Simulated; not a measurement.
**Ca_Ga in GaN (P6_3mc), charge +1**

Aim: the structure, spin and electronic states of Ca_Ga in GaN (P6_3mc) with charge +1. The model is a cell of 72 host atoms with 1 Ga taken out and 1 Ca put in.

Calculated with an electronic-structure code; plane-wave PAW DFT, r2SCAN; relaxation and single points of a defect supercell at fixed charge in a uniform background.

### Step 1. Starting point

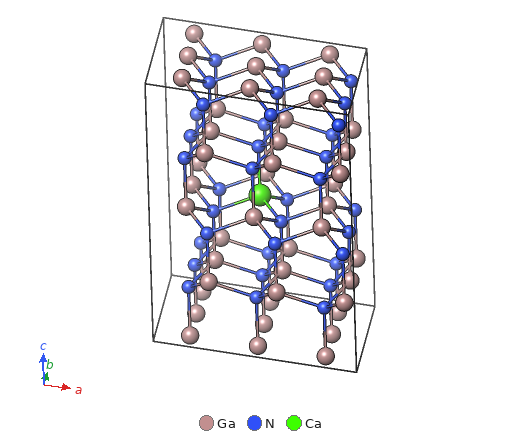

The cell as given, slightly off an axis (gallium pink, nitrogen blue, calcium green). Some periodic images of atoms are drawn too.

The cell holds 72 atoms: 35 Ga, 36 N and 1 Ca. Its edges and angles: a = 9.550 Å, b = 9.550 Å, c = 10.368 Å, α = 90.0°, β = 90.0°, γ = 120.0°. It derives from GaN (space group P6_3mc). Nearest the centre at fractional (0.444, 0.556, 0.500): Ca34 at 0.00 Å, N11 at 1.95 Å, N43 at 1.95 Å, N35 at 1.95 Å, N40 at 1.95 Å, Ga9 at 3.18 Å, Ga13 at 3.18 Å, Ga41 at 3.18 Å. The cell carries charge +1.

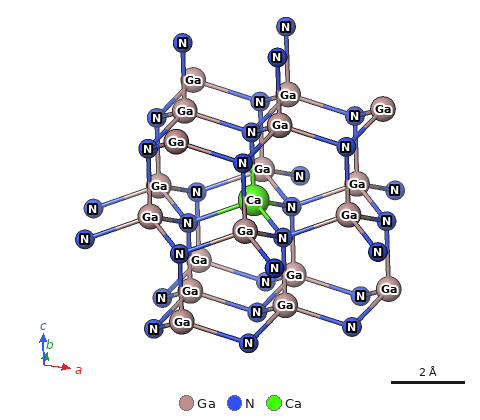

The atoms within 5 Å of the centre.

Structure file:

```xyz
72
Lattice="9.5498 0.0000 0.0000 -4.7749 8.2704 0.0000 0.0000 0.0000 10.3677" Properties=species:S:1:pos:R:3 pbc="T T T"
Ga    1.5916    0.9189    2.5873
Ga    0.0000    1.8379    5.1792
N     1.5916    0.9189    4.5405
N     0.0000    1.8379    1.9486
Ga    1.5916    0.9189    7.7711
Ga    0.0000    1.8379   10.3630
N     1.5916    0.9189    9.7243
N     0.0000    1.8379    7.1324
Ga    0.0000    3.6757    2.5873
Ga   -1.5916    4.5947    5.1792
N     0.0000    3.6757    4.5405
N    -1.5916    4.5947    1.9486
Ga    0.0000    3.6757    7.7711
Ga   -1.5916    4.5947   10.3630
N     0.0000    3.6757    9.7243
N    -1.5916    4.5947    7.1324
Ga   -1.5916    6.4325    2.5873
Ga   -3.1833    7.3515    5.1792
N    -1.5916    6.4325    4.5405
N    -3.1833    7.3515    1.9486
Ga   -1.5916    6.4325    7.7711
Ga   -3.1833    7.3515   10.3630
N    -1.5916    6.4325    9.7243
N    -3.1833    7.3515    7.1324
Ga    4.7749    0.9189    2.5873
Ga    3.1833    1.8379    5.1792
N     4.7749    0.9189    4.5405
N     3.1833    1.8379    1.9486
Ga    4.7749    0.9189    7.7711
Ga    3.1833    1.8379   10.3630
N     4.7749    0.9189    9.7243
N     3.1833    1.8379    7.1324
Ga    3.1833    3.6757    2.5873
Ca    1.5916    4.5947    5.1792
N     3.1833    3.6757    4.5405
N     1.5916    4.5947    1.9486
Ga    3.1833    3.6757    7.7711
Ga    1.5916    4.5947   10.3630
N     3.1833    3.6757    9.7243
N     1.5916    4.5947    7.1324
Ga    1.5916    6.4325    2.5873
Ga    0.0000    7.3515    5.1792
N     1.5916    6.4325    4.5405
N     0.0000    7.3515    1.9486
Ga    1.5916    6.4325    7.7711
Ga    0.0000    7.3515   10.3630
N     1.5916    6.4325    9.7243
N     0.0000    7.3515    7.1324
Ga    7.9582    0.9189    2.5873
Ga    6.3665    1.8379    5.1792
N     7.9582    0.9189    4.5405
N     6.3665    1.8379    1.9486
Ga    7.9582    0.9189    7.7711
Ga    6.3665    1.8379   10.3630
N     7.9582    0.9189    9.7243
N     6.3665    1.8379    7.1324
Ga    6.3665    3.6757    2.5873
Ga    4.7749    4.5947    5.1792
N     6.3665    3.6757    4.5405
N     4.7749    4.5947    1.9486
Ga    6.3665    3.6757    7.7711
Ga    4.7749    4.5947   10.3630
N     6.3665    3.6757    9.7243
N     4.7749    4.5947    7.1324
Ga    4.7749    6.4325    2.5873
Ga    3.1833    7.3515    5.1792
N     4.7749    6.4325    4.5405
N     3.1833    7.3515    1.9486
Ga    4.7749    6.4325    7.7711
Ga    3.1833    7.3515   10.3630
N     4.7749    6.4325    9.7243
N     3.1833    7.3515    7.1324
```

Known beforehand: the electronic dielectric constant, (5.83, 5.83, 6.02), and the static one, (10.10, 10.10, 11.19), computed on the host (DFPT, PBEsol, on the r2SCAN cell), and a cell off the functional's own equilibrium shifts the ionic part.

The cell's shortest repeat is 9.5 Å.

The run is spin-polarised, with the moment locked to 2 μB.

### Step 2. Relaxation, r2SCAN

Each atom starts 0.05 Å or so off its site in a random direction: a symmetric start keeps its symmetry, and would miss off-centre moves and Jahn–Teller distortions. Forces are taken at one point at (¼, ¼, ¼). The cell holds 1 electron fewer than the neutral one, with a uniform background that keeps it neutral on the whole. The moment is locked at 2 μB to get this spin state; other moments, where tried, are runs of their own.

The input, qp1_M2.relax/input.yaml:

```yaml
crystal:
  lattice:
    - [9.54981763, 0.0, 0.0]
    - [-4.77490882, 8.27038467, 0.0]
    - [0.0, 0.0, 10.36766323]
  atoms:
    - { symbol: Ga, position: [0.22222222, 0.11111111, 0.24955312] }
    - { symbol: Ga, position: [0.11111111, 0.22222222, 0.49955312] }
    - { symbol: "N", position: [0.22222222, 0.11111111, 0.43794688] }
    - { symbol: "N", position: [0.11111111, 0.22222222, 0.18794688] }
    - { symbol: Ga, position: [0.22222222, 0.11111111, 0.74955312] }
    - { symbol: Ga, position: [0.11111111, 0.22222222, 0.99955312] }
    - { symbol: "N", position: [0.22222222, 0.11111111, 0.93794688] }
    - { symbol: "N", position: [0.11111111, 0.22222222, 0.68794688] }
    - { symbol: Ga, position: [0.22222222, 0.44444444, 0.24955312] }
    - { symbol: Ga, position: [0.11111111, 0.55555556, 0.49955312] }
    - { symbol: "N", position: [0.22222222, 0.44444444, 0.43794688] }
    - { symbol: "N", position: [0.11111111, 0.55555556, 0.18794688] }
    - { symbol: Ga, position: [0.22222222, 0.44444444, 0.74955312] }
    - { symbol: Ga, position: [0.11111111, 0.55555556, 0.99955312] }
    - { symbol: "N", position: [0.22222222, 0.44444444, 0.93794688] }
    - { symbol: "N", position: [0.11111111, 0.55555556, 0.68794688] }
    - { symbol: Ga, position: [0.22222222, 0.77777778, 0.24955312] }
    - { symbol: Ga, position: [0.11111111, 0.88888889, 0.49955312] }
    - { symbol: "N", position: [0.22222222, 0.77777778, 0.43794688] }
    - { symbol: "N", position: [0.11111111, 0.88888889, 0.18794688] }
    - { symbol: Ga, position: [0.22222222, 0.77777778, 0.74955312] }
    - { symbol: Ga, position: [0.11111111, 0.88888889, 0.99955312] }
    - { symbol: "N", position: [0.22222222, 0.77777778, 0.93794688] }
    - { symbol: "N", position: [0.11111111, 0.88888889, 0.68794688] }
    - { symbol: Ga, position: [0.55555556, 0.11111111, 0.24955312] }
    - { symbol: Ga, position: [0.44444444, 0.22222222, 0.49955312] }
    - { symbol: "N", position: [0.55555556, 0.11111111, 0.43794688] }
    - { symbol: "N", position: [0.44444444, 0.22222222, 0.18794688] }
    - { symbol: Ga, position: [0.55555556, 0.11111111, 0.74955312] }
    - { symbol: Ga, position: [0.44444444, 0.22222222, 0.99955312] }
    - { symbol: "N", position: [0.55555556, 0.11111111, 0.93794688] }
    - { symbol: "N", position: [0.44444444, 0.22222222, 0.68794688] }
    - { symbol: Ga, position: [0.55555556, 0.44444444, 0.24955312] }
    - { symbol: Ca, position: [0.44444444, 0.55555556, 0.49955312] }
    - { symbol: "N", position: [0.55555556, 0.44444444, 0.43794688] }
    - { symbol: "N", position: [0.44444444, 0.55555556, 0.18794688] }
    - { symbol: Ga, position: [0.55555556, 0.44444444, 0.74955312] }
    - { symbol: Ga, position: [0.44444444, 0.55555556, 0.99955312] }
    - { symbol: "N", position: [0.55555556, 0.44444444, 0.93794688] }
    - { symbol: "N", position: [0.44444444, 0.55555556, 0.68794688] }
    - { symbol: Ga, position: [0.55555556, 0.77777778, 0.24955312] }
    - { symbol: Ga, position: [0.44444444, 0.88888889, 0.49955312] }
    - { symbol: "N", position: [0.55555556, 0.77777778, 0.43794688] }
    - { symbol: "N", position: [0.44444444, 0.88888889, 0.18794688] }
    - { symbol: Ga, position: [0.55555556, 0.77777778, 0.74955312] }
    - { symbol: Ga, position: [0.44444444, 0.88888889, 0.99955312] }
    - { symbol: "N", position: [0.55555556, 0.77777778, 0.93794688] }
    - { symbol: "N", position: [0.44444444, 0.88888889, 0.68794688] }
    - { symbol: Ga, position: [0.88888889, 0.11111111, 0.24955312] }
    - { symbol: Ga, position: [0.77777778, 0.22222222, 0.49955312] }
    - { symbol: "N", position: [0.88888889, 0.11111111, 0.43794688] }
    - { symbol: "N", position: [0.77777778, 0.22222222, 0.18794688] }
    - { symbol: Ga, position: [0.88888889, 0.11111111, 0.74955312] }
    - { symbol: Ga, position: [0.77777778, 0.22222222, 0.99955312] }
    - { symbol: "N", position: [0.88888889, 0.11111111, 0.93794688] }
    - { symbol: "N", position: [0.77777778, 0.22222222, 0.68794688] }
    - { symbol: Ga, position: [0.88888889, 0.44444444, 0.24955312] }
    - { symbol: Ga, position: [0.77777778, 0.55555556, 0.49955312] }
    - { symbol: "N", position: [0.88888889, 0.44444444, 0.43794688] }
    - { symbol: "N", position: [0.77777778, 0.55555556, 0.18794688] }
    - { symbol: Ga, position: [0.88888889, 0.44444444, 0.74955312] }
    - { symbol: Ga, position: [0.77777778, 0.55555556, 0.99955312] }
    - { symbol: "N", position: [0.88888889, 0.44444444, 0.93794688] }
    - { symbol: "N", position: [0.77777778, 0.55555556, 0.68794688] }
    - { symbol: Ga, position: [0.88888889, 0.77777778, 0.24955312] }
    - { symbol: Ga, position: [0.77777778, 0.88888889, 0.49955312] }
    - { symbol: "N", position: [0.88888889, 0.77777778, 0.43794688] }
    - { symbol: "N", position: [0.77777778, 0.88888889, 0.18794688] }
    - { symbol: Ga, position: [0.88888889, 0.77777778, 0.74955312] }
    - { symbol: Ga, position: [0.77777778, 0.88888889, 0.99955312] }
    - { symbol: "N", position: [0.88888889, 0.77777778, 0.93794688] }
    - { symbol: "N", position: [0.77777778, 0.88888889, 0.68794688] }
  host:
    repeats: [3, 3, 2]
    atoms:
      - { symbol: Ga, position: [0.66666667, 0.33333333, 0.49910624] }
      - { symbol: Ga, position: [0.33333333, 0.66666667, 0.99910624] }
      - { symbol: "N", position: [0.66666667, 0.33333333, 0.87589376] }
      - { symbol: "N", position: [0.33333333, 0.66666667, 0.37589376] }
total_charge: 1
basis:
  ecutwfc: 500
  xc_grid: 2
hamiltonian:
  xc: r2scan
  pseudopotentials: { kind: paw, paw: { folder: soft_1 } }
kpoints:
  mp_grid: { grid: [1, 1, 1], shift: [0.25, 0.25, 0.25] }
magnetization:
  spin_polarized: true
  initial_magnetization: 2
  spin_locking: { lock_magnetization: hard }
scf:
  occupations: { method: fixed }
  max_iter: 60
output:
  forces: true
  charged_corrections:
    epsilon: [5.83, 5.83, 6.02]
    static_epsilon: [10.1, 10.1, 11.19]
    defect_position: [0.444444, 0.555556, 0.499553]
relax:
  f_tol: 0.02
  max_steps: 80
  random_displacement: { amplitude: 0.05, seed: 5600 }
checkpoint:
  write: "../qp1_M2.relax.run"
  compress: false
  write_wavefunctions: true
  write_every: 100000
```

On the command line:

```sh
dft run input.yaml --threads 4 --pin off --max-ram 15073MiB --backend cpu --events-out ev --progress --plain --runs-dir out
```

Numbers of over 12 decimals in the logs are rounded to 6 here.

The log of the run:

```text
[... repeated set-up lines and file paths are left out, and long positions are rounded to six places ...]
Warning: This run holds its total moment fixed (magnetization.spin_locking.lock_magnetization: hard) and mixes its density by anderson or broyden (scf.mixing.algorithm, typed or taken by auto). [...]
Engine: dft, aarch64-unknown-linux-gnu
Pseudopotentials: kind: paw
Pseudopotential: Ga, paw, valence charge 13, recommended cutoff 500 eV (meta_gga), soft_1/Ga.paw
Pseudopotential: N, paw, valence charge 5, recommended cutoff 500 eV (meta_gga), soft_1/N.paw
Pseudopotential: Ca, paw, valence charge 10, recommended cutoff 500 eV (meta_gga), soft_1/Ca.paw
Functional definition: r2SCAN
  parameter k0 = 0.174
  parameter k1 = 0.065
  parameter a1 = 4.9479
  exchange = r2scan_x(k0 = k0, k1 = k1, a1 = a1)
  correlation = r2scan_c
Crystal: 72 atoms, lattice volume = 818.845 Å³
Basis set: ecut = 500 eV, 20899 PW (Γ), exchange–correlation on 144×144×160 points (8 copies of the dense FFT grid, shifted against one another)
Bands: 395, of which v1, the nominal top of the filled ones, is band 322 counted from 1 (321 counted from 0)
Symmetry: 1 space group operations
k-points: 1
Non-local potential: Ga, projectors of the file, l = 0: 2, l = 1: 2, l = 2: 3, l = 3: 1
Non-local potential: N, projectors of the file, l = 0: 2, l = 1: 2, l = 2: 1
Non-local potential: Ca, projectors of the file, l = 0: 3, l = 1: 2, l = 2: 2
PAW form: soft (Blöchl's): semilocal exchange-correlation on the pseudo side does not see the compensation charge
PAW frozen core: Ga, regenerated for the run's functional (the file was generated under x = pbe(κ = 0.804, μ = 0.219515), c = pbe(β = 0.066725))
PAW frozen core: N, regenerated for the run's functional (the file was generated under x = pbe(κ = 0.804, μ = 0.219515), c = pbe(β = 0.066725))
PAW frozen core: Ca, regenerated for the run's functional (the file was generated under x = pbe(κ = 0.804, μ = 0.219515), c = pbe(β = 0.066725))
PAW one-centre angular grid: Ga, 590 points (default); XC on 160 Gauss nodes
PAW one-centre angular grid: N, 302 points (default); XC on 160 Gauss nodes
PAW one-centre angular grid: Ca, 302 points (default); XC on 160 Gauss nodes
Initial density: superposition of atomic densities (chi_scale 0.1, normalization cell, long waves kept (reshape's long-wave potential 0.17 eV rms))
Starting moments: Σ|m| = 2 μB on 72 of 72 sites
Initial wavefunctions: pseudopotential atomic-orbital guess
Functional: x = r2scan, c = r2scan; τ floored in thin density (d = 2e-4 eV/Å³)
SCF iter   1: F=—  HF=-148410.441170 eV  |F-HF|=—  |Δ(HF+E_count)|=         —  Δρ=6.07e-2 (↑5.95e-2 ↓6.07e-2)  dr2=1.11e2  dr2_τ=2.58e0  dr2_m=1.06e-1  M=2.000 μB ∫|m|=2.054 μB  β_m=1.20  ethr=3.10e-3  ⟨swp⟩=6.0  Hψ=2316  notcnv=0  defer=136
preconditioner: auto → Resta (q_TF=auto, 2.621 Å⁻¹)  ε∞=4.4  [insulator: Δε(μ)=0.188 eV  Ē_g=17.764 eV  n_scr=236 (ndim 8)  ℏωp=32.9 eV  f_vac=0.000  ε∞_Penn≈4.4]
spin=Collinear: Resta preconditioning applied to the charge; magnetization (m = ρ↑ − ρ↓) channel mixes plain (no charge-response kernel on spin).
SCF iter   2: F=—  HF=-148391.221876 eV  |F-HF|=—  |Δ(HF+E_count)|=    1.92e1  Δρ=3.89e-2 (↑3.89e-2 ↓3.79e-2)  dr2=4.28e1  dr2_τ=1.32e-1  dr2_m=6.84e-3  M=2.000 μB ∫|m|=2.369 μB  β_m=1.20  ethr=3.10e-3  ⟨swp⟩=2.0  Hψ=1510  notcnv=0  defer=141  κ⁻¹=1.0e0(r=1)
SCF iter   3: F=—  HF=-148386.273240 eV  |F-HF|=—  |Δ(HF+E_count)|=    4.95e0  Δρ=2.22e-2 (↑1.61e-2 ↓2.22e-2)  dr2=7.98e0  dr2_τ=9.65e-2  dr2_m=3.94e-1  M=2.000 μB ∫|m|=2.808 μB  β_m=1.20  ethr=3.10e-3  ⟨swp⟩=3.5  Hψ=1312  notcnv=0  defer=141  κ⁻¹=1.0e-1(r=2)
[...]
Magnetization: 2.0000 μB (323.0000 up, 321.0000 down)
Absolute magnetization: 2.3842 μB (∫|ρ↑−ρ↓|, with the PAW one-centre terms)
Spin contamination: 0.0130 ħ² per cell (⟨S²⟩ above its minimum at these occupations)
Per-site moments (μB) at R_I (Å): [(0.000124334, 0.799282), (0.00259422, 0.787274), (0.010039, 0.800832), [... 69 left out ...]
Free energy (F): -148390.242352 eV
Harris-Foulkes:  -148390.242352 eV  (|F-HF|=9.92e-9)
Internal energy: -148390.242352 eV  (E = F + TS)
E sigma→0 (E₀):  -148390.242352 eV
Fermi energy:    9.184679 (↑ 9.160602, ↓ 9.184679) eV
--- Per-component energies (eV) ---
  E_band       = -595.332745
  E_kinetic    = 8798.650771
  E_local      = -50699.907504  (includes V_loc(G=0)·N_el)
  E_nonlocal   = -1729.221821
  E_hartree    = 31912.119386
  E_xc         = -4236.011484
  E_vxc        = -5156.943585  (∫ρ·V_xc dr)
  E_paw        = -75950.174148  (= ΣΔE_a)
  E_vpaw       = -15914.491130  (= ΣTr[D̂ρ^β])
  E_aug_tail   = 0.000848  (compensation charges beyond the density's cutoff)
  E_vtau       = 282.341254  (kinetic-family band-sum trace: ∫τ·v_τ [+ j·A + Jᵃ·Aᵃ] dr)
  E_ewald      = -56461.556113
  E_core_change = -24.142285  (= ΣΔE_core)
  E_smearing   = -0.000000  (= −TS)
  E_closure    = -0.000000  (closes the sum)
  E_deformation_potential = 18.254552  (in the stress; not in F)
  Σ components = -148390.242352   (vs F -148390.242352, Δ=0.00e0)
--- Forces (eV/Å), atoms counted from 1 ---
  atom   1  Ga    -0.00036252     0.00068883    -0.00046513
  atom   2  Ga     0.00442882    -0.00284451     0.00521749
  [... 6 atoms left out ...]
  atom   9  Ga    -0.00256754     0.00065987    -0.00520327
  [... 1 atom left out ...]
  atom  11  N     -0.00135515     0.00006186    -0.00331239
  [... 1 atom left out ...]
  atom  13  Ga     0.00336093     0.00195680     0.00063635
  [... 19 atoms left out ...]
  atom  33  Ga     0.00096156    -0.00082704    -0.00060902
  atom  34  Ca     0.00139628     0.00017408     0.00171718
  atom  35  N      0.00231979    -0.00054069    -0.00125885
  [... 4 atoms left out ...]
  atom  40  N      0.00210775    -0.00033853    -0.00221008
  atom  41  Ga    -0.00194999     0.00150722    -0.00365262
  [... 1 atom left out ...]
  atom  43  N      0.00007560     0.00037983    -0.00215856
  [... 1 atom left out ...]
  atom  45  Ga     0.00063197    -0.00436479     0.00040900
  [... 27 atoms left out ...]
  max |Σ_I F_I| component: 8.71e-3 eV/Å
--- Charged-cell corrections in eV (Makov–Payne, q = +1.000 e, ε = [10.100, 10.100, 11.190]) ---
  F (periodic)     = -148390.242352  (uncorrected; the corrections below are reported, never added to it)
  E_corr1          = +0.209877  (monopole, q²α_M/2ε̄L, of the cell on which ε is isotropic)
  F Makov-Payne    = -148390.032475  (F + E_corr1; no measured alignment; for a localised charge, not one spread in a band: unchecked)
  no potential alignment in this run, which stands beside a crystal: run the host's input off dft write-host-input, and read the two finished runs by dft place-levels (neither reads a slab, a wire or a sheet, whose cell leaves a vacuum)
--- Band table (eV) ---
  k-point 0 ↑: bands = ["-30.4790", "-10.9919", "-10.9650", "-10.8954", [... 387 left out ...] "18.6072", "18.6769", "18.6912", "18.7756"]
  k-point 0 ↓: bands = ["-30.4060", "-10.8817", "-10.8736", "-10.8008", [... 387 left out ...] "18.6482", "18.7157", "18.7280", "18.8105"]
--- Relaxed structure (8 steps of the walk, 7 accepted, 0 SCFs on fresh bases) ---
  F+E_penalty+E_count = -148390.24235157 eV   max|allowed force component| = 6.281e-3 eV/Å
  atoms:
    - { symbol: Ga, position: [0.221378, 0.109974, 0.249303] }
    - { symbol: Ga, position: [0.106994, 0.217813, 0.501962] }
    [... 6 atoms left out ...]
    - { symbol: Ga, position: [0.214503, 0.440043, 0.244879] }
    [... 1 atom left out ...]
    - { symbol: N, position: [0.187809, 0.427980, 0.429292] }
    [... 1 atom left out ...]
    - { symbol: Ga, position: [0.219934, 0.442995, 0.754652] }
    [... 19 atoms left out ...]
    - { symbol: Ga, position: [0.558514, 0.440115, 0.244301] }
    - { symbol: Ca, position: [0.444951, 0.554967, 0.493485] }
    - { symbol: N, position: [0.572786, 0.426328, 0.429227] }
    [... 4 atoms left out ...]
    - { symbol: N, position: [0.443890, 0.554735, 0.709654] }
    - { symbol: Ga, position: [0.558156, 0.783209, 0.244152] }
    [... 1 atom left out ...]
    - { symbol: N, position: [0.571662, 0.812323, 0.428864] }
    [... 1 atom left out ...]
    - { symbol: Ga, position: [0.555649, 0.778568, 0.754648] }
    [... 27 atoms left out ...]
[key lines of the parts left out:]
SCF converged after 2 iterations
```

Elapsed: 11 min, on 4 threads of Arm Neoverse V2, shared host; peak memory 4.9 GiB; 44 min of CPU time.

(Continued in part 2 of 2.)

[Logs are printed without paths, hosts, clocks, repeated set-up lines and the standing remarks that a program may print on its own settings, such as how far it seeks lower states.]

[Hosts, paths, dates, database ids (printed as entryN), source tags and the programs' standing remarks are cut or masked in the printed files.]

[A defect's name tells the site on which it was built; relaxed atoms can leave that site.]

[For some hosts the program warned that the k-mesh of the response run may be too coarse for force constants and the static dielectric constant; such warnings are not shown here.]
